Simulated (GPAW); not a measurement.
## A GW run on Tellurium (P3_121, 3 atoms a cell) in GPAW, with inputs changed

Aim: change inputs of a GW run on Tellurium (P3_121, 3 atoms a cell) and see what moves.

Calculated with GPAW 26.7.0; PBE and many-body steps on it, plane waves.

The database entry behind the starting cell differs from later determinations by our own check (inner coordinate of an old entry), so it need not match the best structure at ambient conditions.

## 1. Set-up

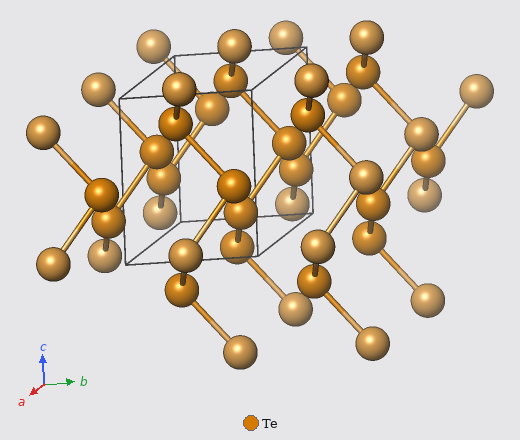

The starting structure, seen slightly off an axis (tellurium orange). 2×2×1 cells are drawn. Some periodic images of atoms are drawn too.

Structure file:

```
Te
1.0
     4.45400    0.00000    0.00000
    -2.22700    3.85728    0.00000
     0.00000    0.00000    5.92400
Te
3
Direct
  0.26900 0.00000 0.33333
  0.00000 0.26900 0.66667
  0.73100 0.73100 0.00000
```

The cell and positions come from the Crystallography Open Database and are kept as given unless a step says otherwise. Spin-orbit coupling is left out unless a step names it.

## 2. Base

This step: GPAW 26.7.0; G0W0 on PBE, plane waves, PAW.

G0W0 replaces the xc potential by the self-energy, built once from these orbitals. Only a window of levels is corrected, while the sums run over the empty bands that the input names.

Contents of run.py:

```python
import json
import numpy as np
from gpaw.mpi import world
from gpaw.response.g0w0 import G0W0

gw = G0W0('full.gpw',
    filename='gw',
    kpts=[0, 13],
    bands=(7, 11),
    ecut=65,
    nbands=121,
    integrate_gamma='WS',
    ppa=True)
gw.calculate()
res = {mode: {k: v for k, v in r.items() if k != 'sigma_eskwn'}
       for mode, r in gw.all_results.items()}

if world.rank == 0:
    with open('result.json', 'w') as f:
        json.dump(res, f, default=lambda x: x.tolist())
```

On the command line:

```
$ mpirun -n 4 gpaw python run.py
```

Numbers of over 12 decimals in the logs are rounded to 6 here.

What it wrote:

```text
Using integrator: PointIntegrator
FrequencyGridDescriptor(from 0.000+0.000j to 0.000+27.211j eV, 2 points)
Nonperiodic BCs:  [False False False]
Using integrator: PointIntegrator
FrequencyGridDescriptor(from 0.000+0.000j to 0.000+27.211j eV, 2 points)
Nonperiodic BCs:  [False False False]
  ___  _ _ _
 |   || | | |
 | | || | | |
 |__ ||_____|
 |___|

BZ k-points: Symmetries present (total): 2

  [... matrices ...]
36 k-points: 3 x 3 x 4 Monkhorst-Pack grid + [0.000000,0.000000,1/8]
14 k-points in the irreducible part of the Brillouin zone
       k-points in crystal coordinates                weights
   0:     0.00000000    0.00000000    0.00000000          1/36
   1:     0.00000000    0.00000000    0.25000000          2/36
   2:     0.00000000    0.00000000    0.50000000          1/36
   3:     0.33333333   -0.33333333   -0.25000000          2/36
   4:     0.33333333   -0.33333333    0.00000000          2/36
   5:     0.33333333   -0.33333333    0.25000000          2/36
   6:     0.33333333   -0.33333333    0.50000000          2/36
   7:     0.33333333    0.00000000   -0.25000000          4/36
   8:     0.33333333    0.00000000    0.00000000          4/36
   9:     0.33333333    0.00000000    0.25000000          4/36
          ...
  13:     0.33333333    0.33333333    0.50000000          2/36

Distributing spins, k-points and bands (1 x 2 x 4) over 4 processes
Number of blocks: 1

Quasi particle states:
k-points (IBZ indices): [0, 13]
Band range: (7, 11)
  [... matrices ...]
Computational parameters:
Plane wave cut-off: 65 eV
Number of bands: 121
Coulomb cutoff: None
Broadening: 0.1 eV

fxc modes: GW
Kernel: RPA
Using Godby-Needs plasmon-pole approximation:
  Fitting energy: i*E0, E0 = 1.000 Hartree
Summing all q:

Calculating screened Coulomb potential
No Coulomb truncation
FrequencyGridDescriptor(from 0.000+0.000j to 0.000+27.211j eV, 2 points)
Removing empty qpoint cache files...

Calculating chi0 body with:
    Ground state adapter containing:
    Number of spins: 1
    Number of kpoints: 36
    Number of irreducible kpoints: 14
    Number of completely occupied states: 9
    Number of partially occupied states: 9
    Occupied states memory: 2.373046875 M / cpu

    Linear response parametrization:
    q_c: [0.0, 0.0, 0.0]
    Number of frequency points: 2
    Planewave cutoff: 65.0
    Number of bands: 121
    Number of planewaves: 109
    Broadening (eta): 1e-06
    comm.size: 4
    kncomm.size: 4
    blockcomm.size: 1

    Memory estimate of potentially large arrays:
        chi0_wGG: 0.362579 M / cpu
Integrating chi0 body.

Symmetries of q_c:
    Direct symmetries (Uq -> q): 2
    Indirect symmetries (TUq -> q): 2
In total 4 allowed symmetries.

  [... matrices ...]
14 groups of equivalent kpoints. 61.111111% reduction.

Integral kind: response function
Integrating chi0 head and wings.

Symmetries of q_c:
    Direct symmetries (Uq -> q): 2
    Indirect symmetries (TUq -> q): 2
In total 4 allowed symmetries.

  [... matrices ...]
14 groups of equivalent kpoints. 61.111111% reduction.

Integral kind: response function wings

Calculating chi0 body with:
    Ground state adapter containing:
    Number of spins: 1
    Number of kpoints: 36
    Number of irreducible kpoints: 14
    Number of completely occupied states: 9
    Number of partially occupied states: 9
    Occupied states memory: 2.373046875 M / cpu

[... the further q-points ...]

Results:
f:      Occupation numbers
eps:     KS-eigenvalues [eV]
vxc:     KS vxc [eV]
exx:     Exact exchange [eV]
sigma:   Self-energies [eV]
dsigma:  Self-energy derivatives
Z:       Renormalization factors
qp:      QP-energies [eV]

k-point 0 (0): (0.000, 0.000, 0.000)                GW
band       f     eps     vxc     exx   sigma  dsigma       Z      qp
                                                                   GW
   7   1.000   4.051 -13.145 -15.093   1.825  -0.312   0.762   3.958
   8   1.000   4.879 -13.491 -15.301   1.719  -0.308   0.765   4.809
   9   0.000   6.732 -14.235 -10.794  -3.018  -0.300   0.769   7.057
  10   0.000   6.732 -14.235 -10.794  -3.018  -0.300   0.769   7.057

k-point 1 (13): (0.333, 0.333, 0.500)                GW
band       f     eps     vxc     exx   sigma  dsigma       Z      qp
                                                                   GW
   7   1.000   5.729 -14.500 -15.214   0.821  -0.291   0.774   5.811
   8   1.000   5.729 -14.500 -15.214   0.821  -0.291   0.774   5.811
   9   0.000   5.897 -13.883 -10.785  -2.715  -0.287   0.777   6.195
  10   0.000   7.057 -13.855 -10.519  -2.968  -0.292   0.774   7.341
```

Elapsed: 26 s, on 4 MPI ranks of Intel Xeon 6975P-C (Granite Rapids), shared host; peak memory 1.1 GiB; 1.7 min of CPU time.

Numbers from this step:

```
G0W0 gap on the points computed              : 0.3831 eV
least direct G0W0 gap on the computed points : 0.3831 eV
Z at the valence top                         : 0.7743
Z at the conduction bottom                   : 0.7769
starting gap on the mesh                     : 0.1680 eV
k of the valence top                         : 0.3333, 0.3333, 0.5
k of the conduction bottom                   : 0.3333, 0.3333, 0.5
```

The gap on the mesh goes from 0.17 eV to 0.38 eV, a correction of +0.22 eV.

## 3. Treatment of q = 0

run.py, as its differences from that of step 2:

```diff
@@ -11,3 +11,3 @@
     nbands=121,
-    integrate_gamma='WS',
+    integrate_gamma='1BZ',
     ppa=True)
```

On the command line:

```
$ mpirun -n 4 gpaw python run.py
```

What it wrote:

```text
Using integrator: PointIntegrator
FrequencyGridDescriptor(from 0.000+0.000j to 0.000+27.211j eV, 2 points)
Nonperiodic BCs:  [False False False]
Using integrator: PointIntegrator
FrequencyGridDescriptor(from 0.000+0.000j to 0.000+27.211j eV, 2 points)
Nonperiodic BCs:  [False False False]
  ___  _ _ _
 |   || | | |
 | | || | | |
 |__ ||_____|
 |___|

BZ k-points: Symmetries present (total): 2

  [... matrices ...]
36 k-points: 3 x 3 x 4 Monkhorst-Pack grid + [0.000000,0.000000,1/8]
14 k-points in the irreducible part of the Brillouin zone
       k-points in crystal coordinates                weights
   0:     0.00000000    0.00000000    0.00000000          1/36
   1:     0.00000000    0.00000000    0.25000000          2/36
   2:     0.00000000    0.00000000    0.50000000          1/36
[...]
9:     0.33333333    0.00000000    0.25000000          4/36
          ...
  13:     0.33333333    0.33333333    0.50000000          2/36

Distributing spins, k-points and bands (1 x 2 x 4) over 4 processes
Number of blocks: 1

Quasi particle states:
k-points (IBZ indices): [0, 13]
Band range: (7, 11)
  [... matrices ...]
Computational parameters:
Plane wave cut-off: 65 eV
Number of bands: 121
Coulomb cutoff: None
Broadening: 0.1 eV

fxc modes: GW
Kernel: RPA
Using Godby-Needs plasmon-pole approximation:
  Fitting energy: i*E0, E0 = 1.000 Hartree
Summing all q:

Calculating screened Coulomb potential
No Coulomb truncation
FrequencyGridDescriptor(from 0.000+0.000j to 0.000+27.211j eV, 2 points)
Removing empty qpoint cache files...

Calculating chi0 body with:
    Ground state adapter containing:
    Number of spins: 1
    Number of kpoints: 36
    Number of irreducible kpoints: 14
    Number of completely occupied states: 9
[...]
q_c: [0.0, 0.0, 0.0]
    Number of frequency points: 2
    Planewave cutoff: 65.0
    Number of bands: 121
    Number of planewaves: 109
    Broadening (eta): 1e-06
    comm.size: 4
    kncomm.size: 4
    blockcomm.size: 1

    Memory estimate of potentially large arrays:
        chi0_wGG: 0.362579 M / cpu
Integrating chi0 body.

Symmetries of q_c:
    Direct symmetries (Uq -> q): 2
    Indirect symmetries (TUq -> q): 2
In total 4 allowed symmetries.

  [... matrices ...]
14 groups of equivalent kpoints. 61.111111% reduction.

Integral kind: response function
Integrating chi0 head and wings.

Symmetries of q_c:
    Direct symmetries (Uq -> q): 2
    Indirect symmetries (TUq -> q): 2
In total 4 allowed symmetries.

  [... matrices ...]
14 groups of equivalent kpoints. 61.111111% reduction.

Integral kind: response function wings

Calculating chi0 body with:
    Ground state adapter containing:
    Number of spins: 1
    Number of kpoints: 36
    Number of irreducible kpoints: 14
    Number of completely occupied states: 9
    Number of partially occupied states: 9
    Occupied states memory: 2.373046875 M / cpu

[... the further q-points ...]

Results:
f:      Occupation numbers
eps:     KS-eigenvalues [eV]
vxc:     KS vxc [eV]
exx:     Exact exchange [eV]
sigma:   Self-energies [eV]
dsigma:  Self-energy derivatives
Z:       Renormalization factors
qp:      QP-energies [eV]

k-point 0 (0): (0.000, 0.000, 0.000)                GW
band       f     eps     vxc     exx   sigma  dsigma       Z      qp
                                                                   GW
   7   1.000   4.051 -13.145 -15.093   1.809  -0.311   0.763   3.946
   8   1.000   4.879 -13.491 -15.301   1.701  -0.307   0.765   4.796
   9   0.000   6.732 -14.235 -10.794  -3.016  -0.299   0.770   7.058
[...]
k-point 1 (13): (0.333, 0.333, 0.500)                GW
band       f     eps     vxc     exx   sigma  dsigma       Z      qp
                                                                   GW
[...]
9   0.000   5.897 -13.883 -10.785  -2.735  -0.287   0.777   6.179
  10   0.000   7.057 -13.855 -10.519  -2.955  -0.291   0.775   7.351
```

Run time: 3.4 min. Hardware: 4 MPI ranks; peak memory 1.1 GiB; 14 min of CPU time.

Numbers from this step:

| Quantity | Value |
| --- | --- |
| G0W0 gap on the points computed | 0.3571 eV |
| least direct G0W0 gap on the computed points | 0.3571 eV |
| Z at the valence top | 0.7746 |
| Z at the conduction bottom | 0.7773 |
| starting gap on the mesh | 0.1680 eV |
| k of the valence top | 0.3333, 0.3333, 0.5 |
| k of the conduction bottom | 0.3333, 0.3333, 0.5 |

Against G0W0 in GPAW (3×3×4 mesh, 121 bands, screening to 65 eV, Godby-Needs plasmon pole), the gap moves by −0.026 eV.

## 4. Fewer bands

run.py, as its differences from that of step 3:

```diff
@@ -10,4 +10,4 @@
     ecut=65,
-    nbands=121,
-    integrate_gamma='1BZ',
+    nbands=19,
+    integrate_gamma='WS',
     ppa=True)
```

On the command line:

```
$ mpirun -n 4 gpaw python run.py
```

What it wrote:

```text
Using integrator: PointIntegrator
FrequencyGridDescriptor(from 0.000+0.000j to 0.000+27.211j eV, 2 points)
Nonperiodic BCs:  [False False False]
Using integrator: PointIntegrator
FrequencyGridDescriptor(from 0.000+0.000j to 0.000+27.211j eV, 2 points)
Nonperiodic BCs:  [False False False]
  ___  _ _ _
 |   || | | |
 | | || | | |
 |__ ||_____|
 |___|

BZ k-points: Symmetries present (total): 2

  [... matrices ...]
36 k-points: 3 x 3 x 4 Monkhorst-Pack grid + [0.000000,0.000000,1/8]
14 k-points in the irreducible part of the Brillouin zone
       k-points in crystal coordinates                weights
   0:     0.00000000    0.00000000    0.00000000          1/36
   1:     0.00000000    0.00000000    0.25000000          2/36
   2:     0.00000000    0.00000000    0.50000000          1/36
[...]
9:     0.33333333    0.00000000    0.25000000          4/36
          ...
  13:     0.33333333    0.33333333    0.50000000          2/36

Distributing spins, k-points and bands (1 x 2 x 4) over 4 processes
Number of blocks: 1

Quasi particle states:
k-points (IBZ indices): [0, 13]
Band range: (7, 11)
  [... matrices ...]
Computational parameters:
Plane wave cut-off: 65 eV
Number of bands: 19
Coulomb cutoff: None
Broadening: 0.1 eV

fxc modes: GW
Kernel: RPA
Using Godby-Needs plasmon-pole approximation:
  Fitting energy: i*E0, E0 = 1.000 Hartree
Summing all q:

Calculating screened Coulomb potential
No Coulomb truncation
FrequencyGridDescriptor(from 0.000+0.000j to 0.000+27.211j eV, 2 points)
Removing empty qpoint cache files...

Calculating chi0 body with:
    Ground state adapter containing:
    Number of spins: 1
    Number of kpoints: 36
    Number of irreducible kpoints: 14
    Number of completely occupied states: 9
[...]
q_c: [0.0, 0.0, 0.0]
    Number of frequency points: 2
    Planewave cutoff: 65.0
    Number of bands: 19
    Number of planewaves: 109
    Broadening (eta): 1e-06
    comm.size: 4
    kncomm.size: 4
    blockcomm.size: 1

    Memory estimate of potentially large arrays:
        chi0_wGG: 0.362579 M / cpu
Integrating chi0 body.

Symmetries of q_c:
    Direct symmetries (Uq -> q): 2
    Indirect symmetries (TUq -> q): 2
In total 4 allowed symmetries.

  [... matrices ...]
14 groups of equivalent kpoints. 61.111111% reduction.

Integral kind: response function
Integrating chi0 head and wings.

Symmetries of q_c:
    Direct symmetries (Uq -> q): 2
    Indirect symmetries (TUq -> q): 2
In total 4 allowed symmetries.

  [... matrices ...]
14 groups of equivalent kpoints. 61.111111% reduction.

Integral kind: response function wings

Calculating chi0 body with:
    Ground state adapter containing:
    Number of spins: 1
    Number of kpoints: 36
    Number of irreducible kpoints: 14
    Number of completely occupied states: 9
    Number of partially occupied states: 9
    Occupied states memory: 2.373046875 M / cpu

[... the further q-points ...]

Results:
f:      Occupation numbers
eps:     KS-eigenvalues [eV]
vxc:     KS vxc [eV]
exx:     Exact exchange [eV]
sigma:   Self-energies [eV]
dsigma:  Self-energy derivatives
Z:       Renormalization factors
qp:      QP-energies [eV]

k-point 0 (0): (0.000, 0.000, 0.000)                GW
band       f     eps     vxc     exx   sigma  dsigma       Z      qp
                                                                   GW
   7   1.000   4.051 -13.145 -15.093   2.934  -0.313   0.761   4.802
   8   1.000   4.879 -13.491 -15.301   2.896  -0.302   0.768   5.713
   9   0.000   6.732 -14.235 -10.794  -1.637  -0.287   0.777   8.134
[...]
k-point 1 (13): (0.333, 0.333, 0.500)                GW
band       f     eps     vxc     exx   sigma  dsigma       Z      qp
                                                                   GW
[...]
9   0.000   5.897 -13.883 -10.785  -1.449  -0.275   0.785   7.191
  10   0.000   7.057 -13.855 -10.519  -1.583  -0.276   0.784   8.430
```

It took 7.7 s on 4 MPI ranks; peak memory 0.89 GiB.

This step gave:

```
G0W0 gap on the points computed              : 0.4224 eV
least direct G0W0 gap on the computed points : 0.4224 eV
Z at the valence top                         : 0.7820
Z at the conduction bottom                   : 0.7846
starting gap on the mesh                     : 0.1680 eV
k of the valence top                         : 0.3333, 0.3333, 0.5
k of the conduction bottom                   : 0.3333, 0.3333, 0.5
```

## 5. Fit frequency of the plasmon pole

run.py, as its differences from that of step 4:

```diff
@@ -10,5 +10,6 @@
     ecut=65,
-    nbands=19,
+    nbands=121,
     integrate_gamma='WS',
-    ppa=True)
+    ppa=True,
+    E0=10.0)
 gw.calculate()
```

On the command line:

```
$ mpirun -n 4 gpaw python run.py
```

What it wrote:

```text
Using integrator: PointIntegrator
FrequencyGridDescriptor(from 0.000+0.000j to 0.000+10.000j eV, 2 points)
Nonperiodic BCs:  [False False False]
Using integrator: PointIntegrator
FrequencyGridDescriptor(from 0.000+0.000j to 0.000+10.000j eV, 2 points)
Nonperiodic BCs:  [False False False]
  ___  _ _ _
 |   || | | |
 | | || | | |
 |__ ||_____|
 |___|

BZ k-points: Symmetries present (total): 2

  [... matrices ...]
36 k-points: 3 x 3 x 4 Monkhorst-Pack grid + [0.000000,0.000000,1/8]
14 k-points in the irreducible part of the Brillouin zone
[...]
GW
   7   1.000   4.051 -13.145 -15.093   1.993  -0.359   0.736   4.085
   8   1.000   4.879 -13.491 -15.301   1.875  -0.350   0.740   4.927
   9   0.000   6.732 -14.235 -10.794  -2.894  -0.342   0.745   7.139
[...]
k-point 1 (13): (0.333, 0.333, 0.500)                GW
band       f     eps     vxc     exx   sigma  dsigma       Z      qp
                                                                   GW
[...]
9   0.000   5.897 -13.883 -10.785  -2.574  -0.324   0.756   6.293
  10   0.000   7.057 -13.855 -10.519  -2.840  -0.332   0.751   7.429
```

Run time: 27 s. Hardware: 4 MPI ranks; peak memory 0.98 GiB.

This step gave:

```yaml
g0w0_gap_on_the_points_computed: 0.3847 eV
least_direct_g0w0_gap_on_the_computed_points: 0.3847 eV
starting_gap_on_the_mesh: 0.1680 eV
k_of_the_valence_top: 0.3333, 0.3333, 0.5
k_of_the_conduction_bottom: 0.3333, 0.3333, 0.5
```

Against G0W0 in GPAW (3×3×4 mesh, 121 bands, screening to 65 eV, Godby-Needs plasmon pole), the gap moves by +0.002 eV.

(Part 1 of 2 ends here.)

[Paths, hosts, dates, memory and timing lines, banners, echoed tables and standing remarks are left out of the program output.]

[Logs are printed without paths, hosts, clocks, repeated set-up lines and the standing remarks that a program may print on its own settings, such as how far it seeks lower states.]

[Runs of the session that timed out or met a known fault of the program may be left out.]

[Hosts, paths, dates, database ids (printed as entryN), source tags and the programs' standing remarks are cut or masked in the printed files.]
